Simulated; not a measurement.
**C₂H₅BS: a spread of methods and bases**

How do the results and run time of C₂H₅BS respond when the settings are drawn wide?

The runs use an electronic-structure code, Gaussian basis; the settings change from run to run.

## (1) The molecule

An earlier PBE0-D4 in a triple-zeta def2 set relaxation fixed the geometry.

SMILES `BC(=C)S`, 9 atoms, charge 0, spin multiplicity 1.

Atoms are counted from 1 here; the program's logs count them from 0.

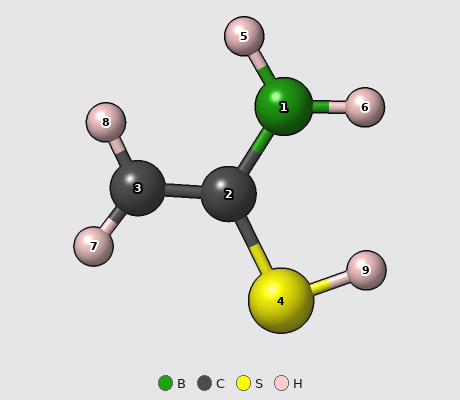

The structure; boron green, carbon dark grey, sulfur yellow, hydrogen pink; atoms are numbered from 1 in the order of the file.

## (2) rPW86-PBE/aug-pcseg-2

This run has a grid of angular degree 47.

The input, in.yaml:

```yaml
crystal:
  periodic: [false, false, false]
  atoms:
    - {symbol: B, position_ang: [-0.365301, 0.836631, -0.852973]}
    - {symbol: C, position_ang: [0.018817, -0.161378, 0.251947]}
    - {symbol: C, position_ang: [1.054586, -0.992192, 0.038783]}
    - {symbol: S, position_ang: [-0.863365, -0.236367, 1.774890]}
    - {symbol: H, position_ang: [0.274908, 0.836938, -1.862435]}
    - {symbol: H, position_ang: [-1.277665, 1.599675, -0.722591]}
    - {symbol: H, position_ang: [1.392377, -1.727220, 0.764278]}
    - {symbol: H, position_ang: [1.592347, -0.940386, -0.900104]}
    - {symbol: H, position_ang: [-1.738305, 0.738097, 1.491005]}
basis:
  gaussian: {orbitals: aug-pcseg-2, final_grid: {core_spheres: 20, valence_spheres: 16, degree: 47}}
hamiltonian: {xc: {name: rPW86-PBE}}
```

Started as:

```console
dft run in.yaml --threads 2 --pin off --events-out ev --progress --plain --max-ram 4352MiB
```

What it wrote:

```text
Functional definition: rPW86-PBE
  name "rPW86-PBE"
  cite "Murray, Lee & Langreth, J. Chem. Theory Comput. 5, 2754 (2009) doi:10.1021/ct900365q"
  cite "Perdew, Burke & Ernzerhof, Phys. Rev. Lett. 77, 3865 (1996) doi:10.1103/PhysRevLett.77.3865"
  parent pbe
  exchange = rpw86_x
  correlation = pbe_c
1235 factors; their error is unknown
mean field evaluation 1: about -13654.6614 eV, gradient 1.0e2 eV
mean field evaluation 2: about -13311.1528 eV, gradient 2.7e2 eV
mean field evaluation 4: about -13682.6736 eV, gradient 2.6e1 eV
mean field evaluation 8: about -13684.3808 eV, gradient 4.6e-1 eV
mean field evaluation 16: about -13684.3307 eV, gradient 1.5e-4 eV
mean field -13684.33068000 eV, -502.8898769175 hartree, gradient 5.2e-5 eV, S^2 0.000000; 0 other end points of the search recorded, 0 dependent functions left out
reference -13684.33084151 eV, -502.8898828531 hartree; 19, 19 occupied and 284, 284 virtual orbitals, 1235 factors
Total energy: -13684.33084151 eV, -502.8898828531 hartree
```

It took 8 s on 2 threads of Arm Neoverse V2, shared host; peak memory 0.42 GiB.

## (3) B3LYP/STO-3G

Set apart from the defaults: D3(BJ) dispersion, high accuracy.

in.yaml: that of step 2 with these lines changed.

```diff
@@ -13,3 +13,4 @@
 basis:
-  gaussian: {orbitals: aug-pcseg-2, final_grid: {core_spheres: 20, valence_spheres: 16, degree: 47}}
-hamiltonian: {xc: {name: rPW86-PBE}}
+  gaussian: {orbitals: STO-3G}
+hamiltonian: {xc: {name: B3LYP}, dispersion: d3bj}
+accuracy: high
```

Same command.

What it wrote (excerpt; [...] marks lines left out):

```text
Functional definition: B3LYP
  name "B3LYP"
  cite "Stephens, Devlin, Chabalowski & Frisch, J. Phys. Chem. 98, 11623 (1994) doi:10.1021/j100096a001"
  cite "Becke, Phys. Rev. A 38, 3098 (1988) doi:10.1103/PhysRevA.38.3098"
  cite "Lee, Yang & Parr, Phys. Rev. B 37, 785 (1988) doi:10.1103/PhysRevB.37.785"
  cite "Vosko, Wilk & Nusair, Can. J. Phys. 58, 1200 (1980) doi:10.1139/p80-159"
[...]
573 factors; integrals over basis functions are off by at most 9.3e-9 eV
[...]
mean field -13511.66061613 eV, -496.5443691104 hartree, gradient 4.3e-9 eV, S^2 0.000000; 0 other end points of the search recorded, 0 dependent functions left out
reference -13511.66064859 eV, -496.5443703033 hartree; 19, 19 occupied and 10, 10 virtual orbitals, 573 factors
Total energy: -13512.00153849 eV, -496.5568977759 hartree
```

Run time: 1.1 s. Hardware: 2 threads of Arm Neoverse V2, shared host.

## (4) PBE0/def2-mTZVP

Options: charge -1, multiplicity 2, atoms shaken by 0.08 Å, density fitting with cc-pVTZ-jkfit, a grid of angular degree 11.

The input, in.yaml:

```yaml
crystal:
  periodic: [false, false, false]
  atoms:
    - {symbol: B, position_ang: [-0.296623, 0.811798, -0.865243]}
    - {symbol: C, position_ang: [-0.103003, -0.082611, 0.225787]}
    - {symbol: C, position_ang: [1.032973, -0.898308, -0.015414]}
    - {symbol: S, position_ang: [-0.938972, -0.162842, 1.849532]}
    - {symbol: H, position_ang: [0.353225, 0.803873, -1.729637]}
    - {symbol: H, position_ang: [-1.401738, 1.502098, -0.745276]}
    - {symbol: H, position_ang: [1.274289, -1.733481, 0.735816]}
    - {symbol: H, position_ang: [1.453042, -0.810920, -0.958335]}
    - {symbol: H, position_ang: [-1.798091, 0.779474, 1.384984]}
basis:
  gaussian: {orbitals: def2-mTZVP, fitting: {mean_field: cc-pVTZ-jkfit}, final_grid: {core_spheres: 5, valence_spheres: 4, degree: 11}}
total_charge: -1
magnetization: {spin_polarized: true, initial_magnetization: 1}
hamiltonian: {xc: {name: PBE0}}
output: {forces: true}
```

The command is unchanged.

What it wrote (excerpt; [...] marks lines left out):

```text
Functional definition: PBE0
  name "PBE0"
  cite "Adamo & Barone, J. Chem. Phys. 110, 6158 (1999) doi:10.1063/1.478522"
  cite "Perdew, Burke & Ernzerhof, Phys. Rev. Lett. 77, 3865 (1996) doi:10.1103/PhysRevLett.77.3865"
  parent pbe
[...]
508 factors; integrals over basis functions are off by at most 2.4e-1 eV
[...]
mean field -13658.74660859 eV, -501.9496796346 hartree, gradient 8.4e-5 eV, S^2 0.769372; 0 other end points of the search recorded, 0 dependent functions left out
[...]
reference -13658.74664207 eV, -501.9496808650 hartree; 20, 19 occupied and 74, 75 virtual orbitals, 508 factors
Total energy: -13658.74664207 eV, -501.9496808650 hartree
Atom 0 at    -0.296623     0.811798    -0.865243 Å, force    -5.354974     2.628552     2.183585 eV/Å
Atom 1 at    -0.103003    -0.082611     0.225787 Å, force     2.550850    -2.121322     1.219472 eV/Å
Atom 2 at     1.032973    -0.898308    -0.015414 Å, force    -1.539777    -1.485477     4.220780 eV/Å
Atom 3 at    -0.938972    -0.162842     1.849532 Å, force     0.096654     0.321801    -1.318724 eV/Å
Atom 4 at     0.353225     0.803873    -1.729637 Å, force     1.988380     0.248842    -3.161307 eV/Å
Atom 5 at    -1.401738     1.502098    -0.745276 Å, force     1.135811    -0.191397    -0.655584 eV/Å
Atom 6 at     1.274289    -1.733481     0.735816 Å, force     0.121851     1.003735    -1.414687 eV/Å
Atom 7 at     1.453042    -0.810920    -0.958335 Å, force     1.132980    -0.333361    -1.478644 eV/Å
Atom 8 at    -1.798091     0.779474     1.384984 Å, force    -0.131773    -0.071374     0.405110 eV/Å
Dipole moment:    -0.120419    -0.304642     0.651292 e Å
```

It took 1.1 s on 2 threads of Arm Neoverse V2, shared host.

Largest force 6.352 eV/Å, ⟨S²⟩ 0.769.

## (5) MP2/def2-SVP

This run has charge +1, multiplicity 2, a point charge of 1.00 e beside it, correlated electrons set to outside_noble_gas, high accuracy.

The input, in.yaml:

```yaml
crystal:
  periodic: [false, false, false]
  atoms:
    - {symbol: B, position_ang: [-0.365301, 0.836631, -0.852973]}
    - {symbol: C, position_ang: [0.018817, -0.161378, 0.251947]}
    - {symbol: C, position_ang: [1.054586, -0.992192, 0.038783]}
    - {symbol: S, position_ang: [-0.863365, -0.236367, 1.774890]}
    - {symbol: H, position_ang: [0.274908, 0.836938, -1.862435]}
    - {symbol: H, position_ang: [-1.277665, 1.599675, -0.722591]}
    - {symbol: H, position_ang: [1.392377, -1.727220, 0.764278]}
    - {symbol: H, position_ang: [1.592347, -0.940386, -0.900104]}
    - {symbol: H, position_ang: [-1.738305, 0.738097, 1.491005]}
basis:
  gaussian: {orbitals: def2-SVP, point_charges: [{charge: 1.00, position_ang: [6.351, 0.771, -0.058]}]}
total_charge: 1
magnetization: {spin_polarized: true, initial_magnetization: 1}
hamiltonian: {xc: {name: HF}}
correlation: {method: mp2, electrons: outside_noble_gas}
accuracy: high
output: {forces: true}
```

Launched as before.

What it wrote (excerpt; [...] marks lines left out):

```text
Functional definition: HF
  name "HF"
  cite "Fock, Z. Phys. 61, 126 (1930) doi:10.1007/BF01340294"
  parent pbe
[...]
2004 factors; integrals over basis functions are off by at most 3.8e-9 eV
[...]
mean field -13612.57794200 eV, -500.2530124317 hartree, gradient 2.3e-8 eV, S^2 0.879173; 1 other end points of the search recorded, 0 dependent functions left out
8 core orbitals not correlated: weight in the atoms' cores, before any rotation towards them, 1.000 or more for the frozen orbitals, at most 0.000 for the correlated occupied ones
reference -13612.57794200 eV, -500.2530124317 hartree; 11, 10 occupied and 66, 67 virtual orbitals, 2004 factors
second order -11.99852007 eV of doubles, -0.00000000 eV of singles
[...]
Total energy: -13624.57646207 eV, -500.6939499113 hartree
Atom 0 at    -0.365301     0.836631    -0.852973 Å, force    -0.664640     1.055524    -1.009614 eV/Å
Atom 1 at     0.018817    -0.161378     0.251947 Å, force    -1.061811     0.280203     1.314378 eV/Å
Atom 2 at     1.054586    -0.992192     0.038783 Å, force     0.515106    -0.868627     0.548059 eV/Å
Atom 3 at    -0.863365    -0.236367     1.774890 Å, force     0.854746    -0.401698    -0.798488 eV/Å
Atom 4 at     0.274908     0.836938    -1.862435 Å, force     0.098227    -0.062849     0.035534 eV/Å
Atom 5 at    -1.277665     1.599675    -0.722591 Å, force    -0.019896    -0.020044     0.102084 eV/Å
Atom 6 at     1.392377    -1.727220     0.764278 Å, force     0.107501    -0.292516     0.216006 eV/Å
Atom 7 at     1.592347    -0.940386    -0.900104 Å, force     0.102590     0.008878    -0.329777 eV/Å
Atom 8 at    -1.738305     0.738097     1.491005 Å, force    -0.239564     0.228357    -0.057276 eV/Å
Dipole moment:    -0.062723    -0.105181     0.141460 e Å
```

Run time: 5.5 s. Hardware: 2 threads of Arm Neoverse V2, shared host.

Largest force 1.713 eV/Å, ⟨S²⟩ 0.879. The spin excess of 0.13 shows a contaminated determinant.

## (6) wB97X-V/cc-pVDZ

Options: high accuracy.

in.yaml: that of step 5 with these lines changed.

```diff
@@ -13,8 +13,4 @@
 basis:
-  gaussian: {orbitals: def2-SVP, point_charges: [{charge: 1.00, position_ang: [6.351, 0.771, -0.058]}]}
-total_charge: 1
-magnetization: {spin_polarized: true, initial_magnetization: 1}
-hamiltonian: {xc: {name: HF}}
-correlation: {method: mp2, electrons: outside_noble_gas}
+  gaussian: {orbitals: cc-pVDZ}
+hamiltonian: {xc: {name: wB97X-V}}
 accuracy: high
-output: {forces: true}
```

The command is unchanged.

What it wrote (excerpt; [...] marks lines left out):

```text
Functional definition: wB97X-V
  name "wB97X-V"
  cite "Mardirossian & Head-Gordon, Phys. Chem. Chem. Phys. 16, 9904 (2014) doi:10.1039/C3CP54374A"
  cite "Becke, J. Chem. Phys. 107, 8554 (1997) doi:10.1063/1.475007"
  cite "Vydrov & Van Voorhis, J. Chem. Phys. 133, 244103 (2010) doi:10.1063/1.3521275"
[...]
      + integral(e_c_pw_opposite_spin*poly(b97_u_opposite, cos0, cos1)) + vv10(b, c)
2036 factors; integrals over basis functions are off by at most 3.6e-9 eV
386 factors; integrals over basis functions are off by at most 2.2e-9 eV
[...]
mean field -13663.60812002 eV, -502.1283368843 hartree, gradient 5.1e-8 eV, S^2 0.000000; 0 other end points of the search recorded, 0 dependent functions left out
reference -13663.60811986 eV, -502.1283368785 hartree; 19, 19 occupied and 66, 66 virtual orbitals, 2036 factors
Total energy: -13663.60811986 eV, -502.1283368785 hartree
```

It took 25 s on 2 threads of Arm Neoverse V2, shared host; peak memory 0.44 GiB.

## (7) RPBE/aug-cc-pVDZ

Options: atoms shaken by 0.08 Å, high accuracy, the search for lower states set to full.

The input, in.yaml:

```yaml
crystal:
  periodic: [false, false, false]
  atoms:
    - {symbol: B, position_ang: [-0.305376, 0.726504, -0.810066]}
    - {symbol: C, position_ang: [0.159719, -0.164829, 0.142859]}
    - {symbol: C, position_ang: [1.136922, -0.983822, 0.096303]}
    - {symbol: S, position_ang: [-0.928168, -0.010933, 1.805420]}
    - {symbol: H, position_ang: [0.173970, 0.914534, -1.815513]}
    - {symbol: H, position_ang: [-1.305401, 1.580665, -0.658187]}
    - {symbol: H, position_ang: [1.459054, -1.710739, 0.764851]}
    - {symbol: H, position_ang: [1.635046, -1.045539, -0.709384]}
    - {symbol: H, position_ang: [-1.852602, 0.777891, 1.347735]}
basis:
  gaussian: {orbitals: aug-cc-pVDZ}
hamiltonian: {xc: {name: RPBE}}
accuracy: high
scf: {lower_state_search: full}
```

The command is unchanged.

What it wrote (excerpt; [...] marks lines left out):

```text
Functional definition: RPBE
  name "RPBE"
  cite "Hammer, Hansen & Nørskov, Phys. Rev. B 59, 7413 (1999) doi:10.1103/PhysRevB.59.7413"
  cite "Perdew, Burke & Ernzerhof, Phys. Rev. Lett. 77, 3865 (1996) doi:10.1103/PhysRevLett.77.3865"
[...]
2772 factors; integrals over basis functions are off by at most 3.3e-9 eV
[...]
mean field -13663.80645748 eV, -502.1356256518 hartree, gradient 3.6e-8 eV, S^2 0.000000; 2 other end points of the search recorded, 0 dependent functions left out
reference -13663.80646664 eV, -502.1356259884 hartree; 19, 19 occupied and 122, 122 virtual orbitals, 2772 factors
Total energy: -13663.80646664 eV, -502.1356259884 hartree
```

Run time: 9.5 s. Hardware: 2 threads of Arm Neoverse V2, shared host; peak memory 0.54 GiB.

## (8) revPBE0/cc-pVTZ

Set apart from the defaults: density fitting with def2-universal-jkfit, D3(BJ) with three-body dispersion, the search for lower states set to off.

The input, in.yaml:

```yaml
crystal:
  periodic: [false, false, false]
  atoms:
    - {symbol: B, position_ang: [-0.365301, 0.836631, -0.852973]}
    - {symbol: C, position_ang: [0.018817, -0.161378, 0.251947]}
    - {symbol: C, position_ang: [1.054586, -0.992192, 0.038783]}
    - {symbol: S, position_ang: [-0.863365, -0.236367, 1.774890]}
    - {symbol: H, position_ang: [0.274908, 0.836938, -1.862435]}
    - {symbol: H, position_ang: [-1.277665, 1.599675, -0.722591]}
    - {symbol: H, position_ang: [1.392377, -1.727220, 0.764278]}
    - {symbol: H, position_ang: [1.592347, -0.940386, -0.900104]}
    - {symbol: H, position_ang: [-1.738305, 0.738097, 1.491005]}
basis:
  gaussian: {orbitals: cc-pVTZ, fitting: {mean_field: def2-universal-jkfit}}
hamiltonian: {xc: {name: revPBE0}, dispersion: d3bjatm}
scf: {lower_state_search: off}
output: {forces: true}
```

Launched as before.

What it wrote (excerpt; [...] marks lines left out):

```text
Functional definition: revPBE0
  name "revPBE0"
  cite "Zhang & Yang, Phys. Rev. Lett. 80, 890 (1998) doi:10.1103/PhysRevLett.80.890"
  cite "Adamo & Barone, J. Chem. Phys. 110, 6158 (1999) doi:10.1063/1.478522"
  cite "Perdew, Burke & Ernzerhof, Phys. Rev. Lett. 77, 3865 (1996) doi:10.1103/PhysRevLett.77.3865"
[...]
443 factors; integrals over basis functions are off by at most 1.1e0 eV
[...]
mean field -13664.44710922 eV, -502.1591691691 hartree, gradient 3.0e-6 eV, S^2 0.000000; 0 other end points of the search recorded, 0 dependent functions left out
[...]
reference -13664.44714354 eV, -502.1591704300 hartree; 19, 19 occupied and 175, 175 virtual orbitals, 443 factors
Total energy: -13664.87114675 eV, -502.1747522609 hartree
Atom 0 at    -0.365301     0.836631    -0.852973 Å, force    -0.025428     0.073274    -0.084062 eV/Å
Atom 1 at     0.018817    -0.161378     0.251947 Å, force     0.053183     0.012984    -0.105507 eV/Å
Atom 2 at     1.054586    -0.992192     0.038783 Å, force     0.114171    -0.091137    -0.025385 eV/Å
Atom 3 at    -0.863365    -0.236367     1.774890 Å, force    -0.088296    -0.039469     0.207253 eV/Å
Atom 4 at     0.274908     0.836938    -1.862435 Å, force    -0.003564     0.003160    -0.000782 eV/Å
Atom 5 at    -1.277665     1.599675    -0.722591 Å, force     0.001651    -0.003893     0.004161 eV/Å
Atom 6 at     1.392377    -1.727220     0.764278 Å, force    -0.006403     0.012359    -0.010608 eV/Å
Atom 7 at     1.592347    -0.940386    -0.900104 Å, force    -0.009569    -0.001964     0.018587 eV/Å
Atom 8 at    -1.738305     0.738097     1.491005 Å, force    -0.035744     0.034687    -0.003658 eV/Å
Dipole moment:     0.077015    -0.018160    -0.090213 e Å
Checks for a lower state left out: stability, starts, cluster_reference, orbital_swaps, neighbouring_geometries, increment
```

Run time: 1.4 s. Hardware: 2 threads of Arm Neoverse V2, shared host.

Largest force 0.229 eV/Å, dipole 0.58 D.

## (9) PBE0-DH/STO-3G

Options: density fitting with def2-universal-jkfit.

in.yaml: that of step 8 with these lines changed.

```diff
@@ -13,5 +13,4 @@
 basis:
-  gaussian: {orbitals: cc-pVTZ, fitting: {mean_field: def2-universal-jkfit}}
-hamiltonian: {xc: {name: revPBE0}, dispersion: d3bjatm}
-scf: {lower_state_search: off}
+  gaussian: {orbitals: STO-3G, fitting: {mean_field: def2-universal-jkfit}}
+hamiltonian: {xc: {name: PBE0-DH}}
 output: {forces: true}
```

Same command.

What it wrote (excerpt; [...] marks lines left out):

```text
Functional definition: PBE0-DH
  name "PBE0-DH"
  cite "Brémond & Adamo, J. Chem. Phys. 135, 024106 (2011) doi:10.1063/1.3604569"
  cite "Perdew, Burke & Ernzerhof, Phys. Rev. Lett. 77, 3865 (1996) doi:10.1103/PhysRevLett.77.3865"
[...]
443 factors; integrals over basis functions are off by at most 8.7e-3 eV
[...]
mean field -13502.36436221 eV, -496.2027380801 hartree, gradient 2.9e-6 eV, S^2 0.000000; 0 other end points of the search recorded, 0 dependent functions left out
8 core orbitals not correlated: weight in the atoms' cores, before any rotation towards them, 1.000 or more for the frozen orbitals, at most 0.000 for the correlated occupied ones
reference -13502.36437214 eV, -496.2027384447 hartree; 11, 11 occupied and 10, 10 virtual orbitals, 443 factors
second order -6.46564678 eV of doubles, -0.00000000 eV of singles
[...]
Total energy: -13503.17257798 eV, -496.2324394618 hartree
Atom 0 at    -0.365301     0.836631    -0.852973 Å, force    -0.009949     0.349874    -0.581758 eV/Å
Atom 1 at     0.018817    -0.161378     0.251947 Å, force    -0.496321     0.486471    -0.049100 eV/Å
Atom 2 at     1.054586    -0.992192     0.038783 Å, force     0.019468     0.045485    -0.109707 eV/Å
Atom 3 at    -0.863365    -0.236367     1.774890 Å, force     0.047881    -0.303142     0.443538 eV/Å
Atom 4 at     0.274908     0.836938    -1.862435 Å, force    -0.492186     0.072998     0.649306 eV/Å
Atom 5 at    -1.277665     1.599675    -0.722591 Å, force     0.630009    -0.517694    -0.105697 eV/Å
Atom 6 at     1.392377    -1.727220     0.764278 Å, force     0.130316    -0.216913     0.166414 eV/Å
Atom 7 at     1.592347    -0.940386    -0.900104 Å, force     0.270965    -0.103042    -0.251963 eV/Å
Atom 8 at    -1.738305     0.738097     1.491005 Å, force    -0.100183     0.185963    -0.161034 eV/Å
Dipole moment:    -0.002941     0.001539     0.002232 e Å
```

It took 1.1 s on 2 threads of Arm Neoverse V2, shared host.

Largest force 0.822 eV/Å, dipole 0.02 D.

## (10) RPA/aug-pcseg-2

This run has charge -1, multiplicity 2, finite nuclei.

in.yaml: that of step 9 with these lines changed.

```diff
@@ -13,4 +13,6 @@
 basis:
-  gaussian: {orbitals: STO-3G, fitting: {mean_field: def2-universal-jkfit}}
-hamiltonian: {xc: {name: PBE0-DH}}
-output: {forces: true}
+  gaussian: {orbitals: aug-pcseg-2, nuclear_model: gaussian}
+total_charge: -1
+magnetization: {spin_polarized: true, initial_magnetization: 1}
+hamiltonian: {xc: {name: PBE}}
+correlation: {method: rpa}
```

Launched as before.

What it wrote (excerpt; [...] marks lines left out):

```text
Functional definition: PBE
  name "PBE"
  cite "Perdew, Burke & Ernzerhof, Phys. Rev. Lett. 77, 3865 (1996) doi:10.1103/PhysRevLett.77.3865"
  parent pbe
[...]
1850 factors; integrals over basis functions are off by at most 6.0e-4 eV
[...]
mean field -13659.38704438 eV, -501.9732152159 hartree, gradient 5.8e-6 eV, S^2 0.756469; 10 other end points of the search recorded, 0 dependent functions left out
8 core orbitals not correlated: weight in the atoms' cores, before any rotation towards them, 1.000 or more for the frozen orbitals, at most 0.000 for the correlated occupied ones
reference -13627.79901495 eV, -500.8123765454 hartree; 12, 11 occupied and 283, 284 virtual orbitals, 1850 factors
Total energy: -13656.88131802 eV, -501.8811314705 hartree
```

It took 60 s on 2 threads of Arm Neoverse V2, shared host; peak memory 1.5 GiB.

⟨S²⟩ 0.756.

## (11) The runs in one table

| level | charge | multiplicity | geometry | functions | energy (eV) | time |
| --- | --- | --- | --- | --- | --- | --- |
| rPW86-PBE/aug-pcseg-2 | 0 | 1 | relaxed | 303 | -13684.331 | 8 s |
| B3LYP/STO-3G | 0 | 1 | relaxed | 29 | -13512.002 | 1.1 s |
| PBE0/def2-mTZVP | -1 | 2 | shaken | 94 | -13658.747 | 1.1 s |
| MP2/def2-SVP | 1 | 2 | relaxed, point charge | 85 | -13624.576 | 5.5 s |
| wB97X-V/cc-pVDZ | 0 | 1 | relaxed | 85 | -13663.608 | 25 s |
| RPBE/aug-cc-pVDZ | 0 | 1 | shaken | 141 | -13663.806 | 9.5 s |
| revPBE0/cc-pVTZ | 0 | 1 | relaxed | 194 | -13664.871 | 1.4 s |
| PBE0-DH/STO-3G | 0 | 1 | relaxed | 29 | -13503.173 | 1.1 s |
| RPA/aug-pcseg-2 | -1 | 2 | relaxed | 303 | -13656.881 | 60 s |

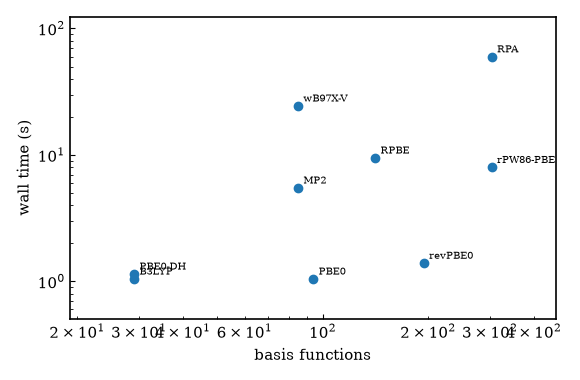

Wall time against the number of basis functions (shared host).

## (12) Results

```
                                         quantity                  value
                                             runs                      9
                                         quickest    B3LYP/STO-3G, 1.1 s
                                          slowest  RPA/aug-pcseg-2, 60 s
spread of total energies, same state and geometry               181.2 eV
                  dipole, same state and geometry         0.02 to 0.58 D
```

What this shows: Run time spans a factor of 57, from B3LYP/STO-3G to RPA/aug-pcseg-2. The jobs differ in tasks and options as well as level. Total energies at one charge and spin differ by 181 eV between levels, so only differences within one level mean anything. At the PBE0-D4/def2-TZVP geometry and in the same state, runs without warnings or point charges leave forces up to 0.82 eV/Å (PBE0-DH/STO-3G).
